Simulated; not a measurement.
**Single-point calculation, with input and output: SrTiO₃**

SrTiO₃ (Pm-3m, 5 atoms in the cell), computed with DFT PBE+D3(BJ), scalar-relativistic, plane waves, PAW, no spin polarisation.

The structure derives from an entry of the Crystallography Open Database.

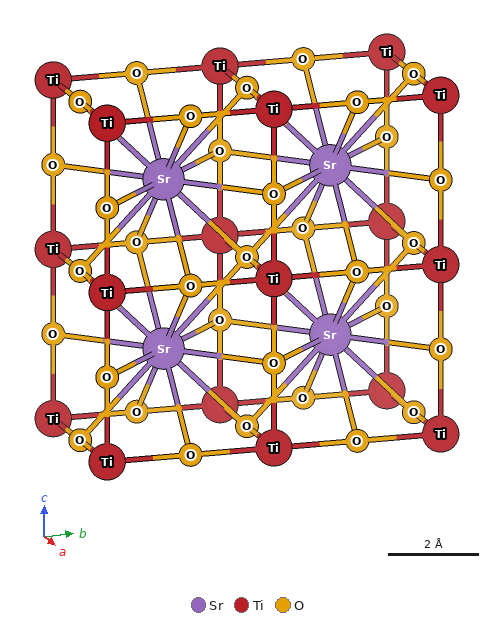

The input geometry (ball-and-stick view of the cell of the calculation, repeated 1 × 2 × 2, seen slightly off an axis).

The input:
```yaml
crystal:
  lattice:
    - [3.90528, 0.0, 0.0]
    - [0.0, 3.90528, 0.0]
    - [0.0, 0.0, 3.90528]
  atoms:
    - { symbol: Sr, position: [0.5, 0.5, 0.5] }
    - { symbol: Ti, position: [0.0, 0.0, 0.0] }
    - { symbol: O, position: [0.5, 0.0, 0.0] }
    - { symbol: O, position: [0.0, 0.5, 0.0] }
    - { symbol: O, position: [0.0, 0.0, 0.5] }
basis:
  ecutwfc: 420
kpoints:
  mp_grid: { grid: [6, 6, 6] }
hamiltonian:
  xc: pbe
  dispersion: d3bj
scf:
  occupations: { method: gaussian, width: 0.1 }
output:
  forces: true
  stress: true
  eigenvalues: true
```

Hardware: 4 threads of Intel Xeon @ 2.90GHz (Ice Lake), 64 GiB of memory available, shared host.

Launch command:
```bash
dft run input.yaml --threads 4 --pin off --max-ram 10240MiB --backend cpu --events-out ev --progress --plain --runs-dir out
```

Log:
```
Engine: dft, x86_64-unknown-linux-gnu
Pseudopotentials: kind: paw
Pseudopotential: Sr, paw, valence charge 10, recommended cutoff 420 eV (normal), Sr.paw
Pseudopotential: Ti, paw, valence charge 12, recommended cutoff 420 eV (normal), Ti.paw
Pseudopotential: O, paw, valence charge 6, recommended cutoff 420 eV (normal), O.paw
Functional definition: PBE
  parameter kappa = 0.804
  parameter beta = 0.06672455060314922
  exchange = pbe_x(kappa = kappa, mu = beta*pi^2/3)
  correlation = pbe_c(beta = beta)
Crystal: 5 atoms, lattice volume = 59.560 Å³
Basis set: ecut = 420 eV, 1189 PW (Γ), exchange–correlation on 54×54×54 points (8 copies of the dense FFT grid, shifted against one another)
Bands: 25, of which v1, the nominal top of the filled ones, is band 20 counted from 1 (19 counted from 0)
Symmetry: 48 space group operations
Space group: Pm-3m (ITA 221), of the structure as read, at distance tolerance 3.9e-5 Å
k-points: 20 of 216
Non-local potential: Sr, projectors of the file, l = 0: 3, l = 1: 2, l = 2: 2
Non-local potential: Ti, projectors of the file, l = 0: 3, l = 1: 2, l = 2: 3, l = 3: 1
Non-local potential: O, projectors of the file, l = 0: 2, l = 1: 2, l = 2: 1
PAW form: soft (Blöchl's): semilocal exchange-correlation on the pseudo side does not see the compensation charge
PAW one-centre angular grid: Sr, 110 points (default); XC on 64 Gauss nodes
PAW one-centre angular grid: Ti, 590 points (default); XC on 64 Gauss nodes
PAW one-centre angular grid: O, 110 points (default); XC on 64 Gauss nodes
Initial density: superposition of atomic densities (neutral atoms: chi_scale 0, normalization atom), corrected by the library's trained network
Initial wavefunctions: pseudopotential atomic-orbital guess
Functional: x = pbe(κ = 0.804, μ = 0.2195149727645171), c = pbe(β = 0.06672455060314922)
SCF iter   1: F=—  HF=-7755.792781 eV  |F-HF|=—  |Δ(HF+E_count)|=         —  Δρ=2.01e-3  dr2=1.35e-3  ethr=1.77e-3  ⟨swp⟩=7.0  Hψ=2561  notcnv=0
preconditioner: auto → Resta (q_TF=auto, 2.553 Å⁻¹)  ε∞=5.6  [insulator: Δε(μ)=1.868 eV  Ē_g=12.253 eV  σ=0.100 eV  W_gap=1.00  n_scr=18 (ndim 8)  ℏωp=26.4 eV  f_vac=0.000  D(μ)=0.00/eV (n_scr^D=0)  ε∞_Penn≈5.6]
SCF iter   2: F=—  HF=-7755.794990 eV  |F-HF|=—  |Δ(HF+E_count)|=   2.21e-3  Δρ=9.43e-4  dr2=2.17e-4  ethr=3.36e-6  ⟨swp⟩=3.4  Hψ=1083  notcnv=0
SCF iter   3: F=—  HF=-7755.795116 eV  |F-HF|=—  |Δ(HF+E_count)|=   1.26e-4  Δρ=2.15e-4  dr2=1.88e-5  ethr=5.41e-7  ⟨swp⟩=2.5  Hψ=699  notcnv=0
SCF iter   4: F=—  HF=-7755.795753 eV  |F-HF|=—  |Δ(HF+E_count)|=   6.36e-4  Δρ=3.90e-5  dr2=1.26e-6  ethr=4.69e-8  ⟨swp⟩=2.0  Hψ=851  notcnv=0
SCF iter   5: F=—  HF=-7755.795752 eV  |F-HF|=—  |Δ(HF+E_count)|=   1.01e-7  Δρ=1.77e-5  dr2=3.44e-7  ethr=3.16e-9  ⟨swp⟩=2.1  Hψ=682  notcnv=0
SCF iter   6: F=-7755.795752 eV  HF=-7755.795752 eV  |F-HF|=1.47e-8  |Δ(HF+E_count)|=   6.11e-8  Δρ=4.14e-6  dr2=2.12e-8  ethr=2.50e-10  ⟨swp⟩=8.9  Hψ=2514  notcnv=0
SCF 1 converged in 6 iterations: F = -7755.795752 eV  dr2 = 2.12e-8
  greatest PAW one-centre occupation: 0.999 electrons in one spin orbital (limit 2), on the Ti atom at site 1 (counted from 0), in its partial waves of l = 0
```

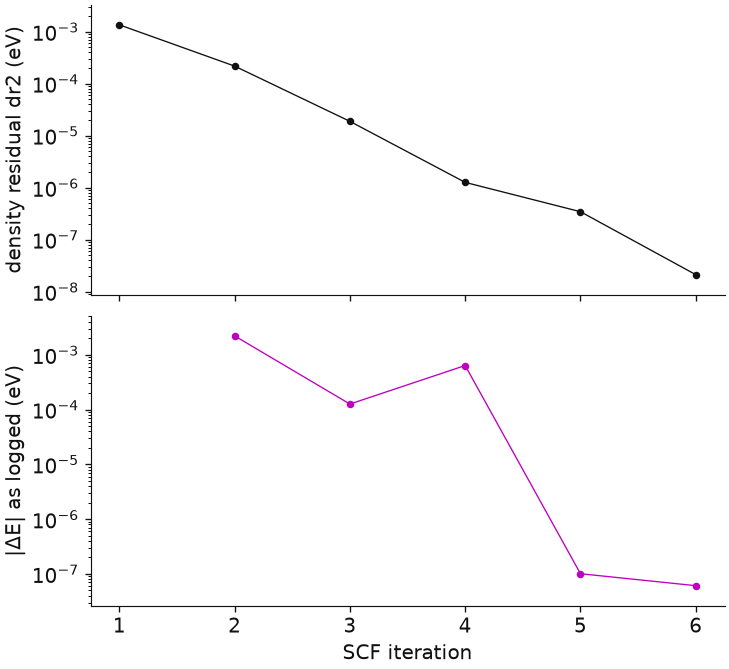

Convergence of the self-consistent field: density residual dr2 and size of the energy change against the SCF iteration. The residual falls at every step.

```
SCF converged after 6 iterations
Free energy (F): -7755.795752 eV
Harris-Foulkes:  -7755.795752 eV  (|F-HF|=1.47e-8)
Internal energy: -7755.795752 eV  (E = F + TS)
E sigma→0 (E₀):  -7755.795752 eV
Fermi energy:    10.934216 eV
--- Per-component energies (eV) ---
  E_band       = -204.887130
  E_kinetic    = 1048.523823
  E_local      = -2384.443640  (includes V_loc(G=0)·N_el)
  E_nonlocal   = 348.034954
  E_hartree    = 834.931699
  E_xc         = -496.673782
  E_vxc        = -572.529704  (∫ρ·V_xc dr)
  E_paw        = -4213.753864  (= ΣΔE_a)
  E_vpaw       = -314.340452  (= ΣTr[D̂ρ^β])
  E_aug_tail   = 0.007572  (compensation charges beyond the density's cutoff)
  E_ewald      = -2891.094941
  E_disp       = -1.327573  (pairwise vdW)
  E_smearing   = -0.000000  (= −TS)
  E_closure    = -0.000000  (closes the sum)
  Σ components = -7755.795752   (vs F -7755.795752, Δ=0.00e0)
--- Forces (eV/Å), atoms counted from 1 ---
  atom   1  Sr    -0.00000000     0.00000000     0.00000000
  atom   2  Ti    -0.00000000     0.00000000     0.00000000
  atom   3  O      0.00000000    -0.00000000     0.00000000
  atom   4  O      0.00000000     0.00000000     0.00000000
  atom   5  O      0.00000000     0.00000000     0.00000000
  max |Σ_I F_I| component: 1.36e-29 eV/Å
--- Stress (GPa, compression-positive) ---
        0.627974      -0.000000       0.000000
       -0.000000       0.627974      -0.000000
        0.000000       0.000000       0.627974
  P = ⅓ Tr σ = 0.6280 GPa (6.280 kbar)
--- Band table (eV; the first three rows and the last of 20) ---
  k-point 0: bands = ["-46.4029", "-22.7227", "-22.6651", "-22.6651", "-22.6651", "-7.4255", "-6.4430", "-6.4430", "-4.7185", "-4.7185", "-4.7185", "7.1798", "7.1798", "7.1798", "8.8189", "8.8189", "8.8189", "9.6459", "9.6459", "9.6459", "11.8769", "11.8769", "11.8769", "14.3363", "14.3363"]
  k-point 1: bands = ["-46.4026", "-22.7595", "-22.6644", "-22.6644", "-22.6400", "-7.4418", "-6.4349", "-6.4333", "-4.7067", "-4.7067", "-4.5469", "6.8294", "7.1625", "7.1625", "8.4837", "8.4837", "8.5927", "8.8904", "9.4972", "9.4972", "11.9168", "12.4475", "12.4475", "14.3418", "15.0781"]
  k-point 2: bands = ["-46.4019", "-22.8102", "-22.6628", "-22.6628", "-22.6123", "-7.5615", "-6.4136", "-6.2544", "-4.6829", "-4.6829", "-4.2628", "6.0789", "7.1453", "7.1453", "7.8853", "7.9127", "7.9127", "8.1957", "9.3320", "9.3320", "11.9995", "13.3756", "13.3756", "14.3483", "16.1176"]
  k-point 19: bands = ["-46.3991", "-22.7294", "-22.7294", "-22.7294", "-22.6615", "-6.0796", "-6.0796", "-6.0796", "-4.9844", "-4.9844", "-4.9844", "5.3727", "5.8319", "5.8319", "6.2700", "6.2700", "6.2700", "9.9914", "9.9914", "9.9914", "14.4784", "14.4784", "14.4784", "16.9687", "16.9687"]
```

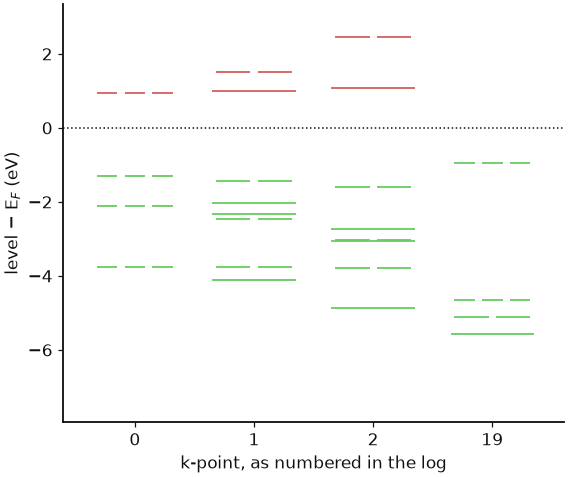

Kohn–Sham levels near the Fermi level (dotted) at the few k-points that the log prints; levels within 0.02 eV of each other stand side by side. Among these points the highest filled and lowest empty levels are 1.89 eV apart, which is the gap on the mesh.

Results in brief:

- outcome: converged
- space group (tolerance 0.01 Å): Pm-3m (221)
- electrons treated: 40
- free energy: −7755.7958 eV
- Fermi energy: 10.934 eV
- gap on the k-point mesh: 1.89 eV
- pressure: 0.63 GPa
- largest force (length of the vector): under 0.001 eV/Å
- wall time: 0.61 s (CPU time 1.8 s)
- peak memory: 0.42 GiB
